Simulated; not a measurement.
# Field-gradient calculation of SrCl₂

- system: SrCl₂ (Fm-3m, 3 atoms in the cell)
- method: DFT, r2SCAN, plane-wave PAW, default files, scalar-relativistic, no spin polarisation

It belongs to a series of runs on one base structure; here: functional r2SCAN at the relaxed positions. Figures and captions count atoms from 1; the log counts them from 0 in places.

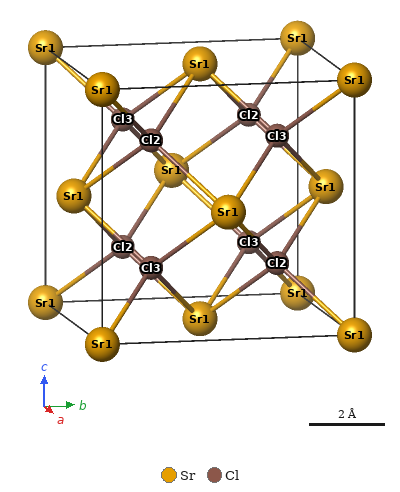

The structure (ball-and-stick view of the cell 4 times as large as that of the calculation, set on its symmetry axes, seen slightly off an axis; atoms are numbered from 1 in the order of the input).

### Input file
```yaml
crystal:
  lattice:
    - [0.0, 3.4855, 3.4855]
    - [3.4855, 0.0, 3.4855]
    - [3.4855, 3.4855, 0.0]
  atoms:
    - { symbol: Sr, position: [0.0, 0.0, 0.0] }
    - { symbol: Cl, position: [0.25, 0.25, 0.25] }
    - { symbol: Cl, position: [0.75, 0.75, 0.75] }
kpoints:
  mp_grid: { grid: [7, 7, 7] }
scf:
  occupations: { method: fermi_dirac, width: 0.02 }
hamiltonian:
  xc: r2scan
  pseudopotentials: { kind: paw }
output:
  forces: true
  stress: true
  populations: true
  efg:
    quadrupole_moments_barn: { Sr: 0.305, Cl: -0.08112 }
    contact_densities: true
```

Run on 1 thread of Arm Neoverse N1, 24 GiB of memory available, shared host.

Launched with:
```bash
dft run input.yaml --threads 1 --pin off --max-ram 3072MiB --backend cpu --events-out ev --progress --plain --runs-dir out
```

### What the program printed
```
Sr: output.efg is read without spin–orbit coupling, which moves field gradients at and beside such atoms by some per cent and up to a factor of two; PAW files take it under magnetization.noncollinear and magnetization.spin_orbit
Engine: dft, aarch64-unknown-linux-gnu
Pseudopotentials: kind: paw
Pseudopotential: Sr, paw, valence charge 10, recommended cutoff 500 eV (meta_gga), Sr.paw
Pseudopotential: Cl, paw, valence charge 7, recommended cutoff 500 eV (meta_gga), Cl.paw
Functional definition: r2SCAN
  parameter k0 = 0.174
  parameter k1 = 0.065
  parameter a1 = 4.9479
  exchange = r2scan_x(k0 = k0, k1 = k1, a1 = a1)
  correlation = r2scan_c
Crystal: 3 atoms, lattice volume = 84.689 Å³
Basis set: ecut = 500 eV, 2109 PW (Γ), exchange–correlation on 144×144×144 points (64 copies of the dense FFT grid, shifted against one another)
Bands: 16, of which v1, the nominal top of the filled ones, is band 12 counted from 1 (11 counted from 0)
Symmetry: 48 space group operations
Space group: Fm-3m (ITA 225), of the structure as read, at distance tolerance 4.4e-5 Å
k-points: 20 of 343
Non-local potential: Sr, projectors of the file, l = 0: 3, l = 1: 2, l = 2: 2
Non-local potential: Cl, projectors of the file, l = 0: 2, l = 1: 2, l = 2: 2
PAW form: soft (Blöchl's): semilocal exchange-correlation on the pseudo side does not see the compensation charge
PAW frozen core: Sr, regenerated for the run's functional (the file was generated under x = pbe(κ = 0.804, μ = 0.2195149727645171), c = pbe(β = 0.06672455060314922))
PAW frozen core: Cl, regenerated for the run's functional (the file was generated under x = pbe(κ = 0.804, μ = 0.2195149727645171), c = pbe(β = 0.06672455060314922))
PAW one-centre angular grid: Sr, 302 points (default); XC on 160 Gauss nodes
PAW one-centre angular grid: Cl, 302 points (default); XC on 160 Gauss nodes
Initial density: superposition of atomic densities (neutral atoms: chi_scale 0, normalization atom), corrected by the library's trained network
Initial wavefunctions: pseudopotential atomic-orbital guess
Functional: x = r2scan, c = r2scan; τ floored in thin density (d = 2e-4 eV/Å³)
SCF iter   1: F=—  HF=-5730.667991 eV  |F-HF|=—  |Δ(HF+E_count)|=         —  Δρ=3.98e-3  dr2=7.82e-3  dr2_τ=7.88e-3  ethr=1.77e-3  ⟨swp⟩=9.6  Hψ=2366  notcnv=0
preconditioner: auto → none  [insulator: Δε(μ)=6.050 eV  Ē_g=14.970 eV  σ=0.020 eV  W_gap=1.00  n_scr=14 (ndim 8)  ℏωp=18.9 eV  f_vac=0.093  D(μ)=0.00/eV (n_scr^D=0)  ε∞_Penn≈2.6]
SCF iter   2: F=—  HF=-5730.714636 eV  |F-HF|=—  |Δ(HF+E_count)|=   4.66e-2  Δρ=1.96e-3  dr2=1.57e-3  dr2_τ=1.60e-4  ethr=3.26e-5  ⟨swp⟩=3.0  Hψ=877  notcnv=0
SCF iter   3: F=—  HF=-5730.714903 eV  |F-HF|=—  |Δ(HF+E_count)|=   2.67e-4  Δρ=4.14e-4  dr2=1.11e-4  dr2_τ=2.55e-5  ethr=6.55e-6  ⟨swp⟩=3.2  Hψ=666  notcnv=0
SCF iter   4: F=—  HF=-5730.714893 eV  |F-HF|=—  |Δ(HF+E_count)|=   1.00e-5  Δρ=6.39e-5  dr2=2.90e-6  dr2_τ=1.33e-6  ethr=4.64e-7  ⟨swp⟩=2.0  Hψ=459  notcnv=0
SCF iter   5: F=—  HF=-5730.714900 eV  |F-HF|=—  |Δ(HF+E_count)|=   7.03e-6  Δρ=1.51e-5  dr2=8.64e-8  dr2_τ=1.03e-8  ethr=1.21e-8  ⟨swp⟩=2.1  Hψ=486  notcnv=0
SCF iter   6: F=-5730.714900 eV  HF=-5730.714900 eV  |F-HF|=2.07e-10  |Δ(HF+E_count)|=   5.53e-8  Δρ=1.87e-6  dr2=2.38e-9  dr2_τ=1.52e-9  ethr=3.60e-10  ⟨swp⟩=3.2  Hψ=1459  notcnv=0
SCF 1 converged in 6 iterations: F = -5730.714900 eV  dr2 = 2.38e-9
  greatest PAW one-centre occupation: 0.988 electrons in one spin orbital (limit 2), on the Sr atom at site 0 (counted from 0), in its partial waves of l = 0
SCF converged after 6 iterations
Free energy (F): -5730.714900 eV
Harris-Foulkes:  -5730.714900 eV  (|F-HF|=2.07e-10)
Internal energy: -5730.714900 eV  (E = F + TS)
E sigma→0 (E₀):  -5730.714900 eV
Fermi energy:    5.744117 eV
--- Per-component energies (eV) ---
  E_band       = -162.173506
  E_kinetic    = 568.296646
  E_local      = -1178.378010  (includes V_loc(G=0)·N_el)
  E_nonlocal   = 257.803407
  E_hartree    = 323.960765
  E_xc         = -373.371611
  E_vxc        = -449.066051  (∫ρ·V_xc dr)
  E_paw        = -4048.794069  (= ΣΔE_a)
  E_vpaw       = -32.309819  (= ΣTr[D̂ρ^β])
  E_aug_tail   = 0.000071  (compensation charges beyond the density's cutoff)
  E_vtau       = 23.558914  (kinetic-family band-sum trace: ∫τ·v_τ [+ j·A + Jᵃ·Aᵃ] dr)
  E_ewald      = -1279.813249
  E_core_change = -0.418850  (= ΣΔE_core)
  E_smearing   = -0.000000  (= −TS)
  E_closure    = -0.000000  (closes the sum)
  Σ components = -5730.714900   (vs F -5730.714900, Δ=0.00e0)
--- Forces (eV/Å), atoms counted from 1 ---
  atom   1  Sr    -0.00000000     0.00000000     0.00000000
  atom   2  Cl     0.00000000    -0.00000000    -0.00000000
  atom   3  Cl    -0.00000000     0.00000000     0.00000000
  max |Σ_I F_I| component: 2.89e-19 eV/Å
--- Stress (GPa, compression-positive) ---
        0.387436       0.000000       0.000000
       -0.000000       0.387436       0.000000
        0.000000      -0.000000       0.387436
  P = ⅓ Tr σ = 0.3874 GPa (3.874 kbar)
--- PAW observables at the nuclei: V_zz in 10²¹ V/m², potentials from the cell's mean, atoms counted from 1 ---
  atom   1  Sr V_zz =    -0.000000   η = 0.0000   by run symmetry: forbidden   C_q = -0.0000 MHz
            electrostatic potential = -5504.899770 V   contact ρ = 400755.023754 e/Å³
  atom   2  Cl V_zz =    +0.000000   η = 0.0000   by run symmetry: forbidden   C_q = -0.0000 MHz
            electrostatic potential = -1774.479854 V   contact ρ = 24059.345544 e/Å³
  atom   3  Cl V_zz =    +0.000000   η = 0.0000   by run symmetry: forbidden   C_q = -0.0000 MHz
            electrostatic potential = -1774.479854 V   contact ρ = 24059.345544 e/Å³
--- Band table (eV; the first three rows and the last of 20) ---
  k-point 0: bands = ["-31.0737", "-12.4478", "-12.4478", "-12.4478", "-11.1345", "-10.2545", "0.5949", "0.5949", "0.5949", "2.4027", "2.4027", "2.4027", "8.7264", "9.4454", "9.4454", "12.3003"]
  k-point 1: bands = ["-31.0731", "-12.5327", "-12.4505", "-12.4505", "-11.0011", "-10.2992", "0.6713", "0.6713", "0.7353", "2.1742", "2.2913", "2.2913", "9.1644", "9.6037", "9.6037", "11.5101"]
  k-point 2: bands = ["-31.0716", "-12.6794", "-12.4566", "-12.4566", "-10.7807", "-10.3578", "0.8748", "0.8748", "1.0419", "1.7223", "2.0223", "2.0223", "9.8998", "9.8998", "9.9369", "11.3192"]
  k-point 19: bands = ["-31.0692", "-12.7131", "-12.6489", "-12.4790", "-10.4588", "-10.3939", "0.2631", "0.5637", "1.3313", "1.6846", "2.3746", "2.6038", "9.3867", "10.4567", "10.6872", "10.8917"]
--- Löwdin populations: 3 sites ---
  site symbol       q [e]
     0     Sr      8.3374
     1     Cl      7.7443
     2     Cl      7.7443
  spilling = 0.007250 (of n_electrons = 24.000000)
```

### File populations.tsv
```
# site	symbol	l	j	q
# orbitals = lowdin
# n_electrons = 24.000000
# spilling = 0.007250
0	Sr	0_4S	-	1.992783
0	Sr	0_5S	-	0.349569
0	Sr	1_4P	-	5.995053
1	Cl	0_3S	-	1.928018
1	Cl	1_3P	-	5.816280
2	Cl	0_3S	-	1.928018
2	Cl	1_3P	-	5.816280
```

### Key numbers

```csv
quantity,value
outcome,converged
space group (tolerance 0.01 Å),Fm-3m (225)
electrons treated,24
free energy,−5730.7149 eV
Fermi energy,5.744 eV
gap on the k-point mesh,6.01 eV
pressure,0.39 GPa
field gradient V_zz (10²¹ V/m²),zero at all sites
largest force (length of the vector),under 0.001 eV/Å
wall time,11 s
peak memory,0.53 GiB
```

### Notes

The program warns: the field gradients leave out spin–orbit coupling.
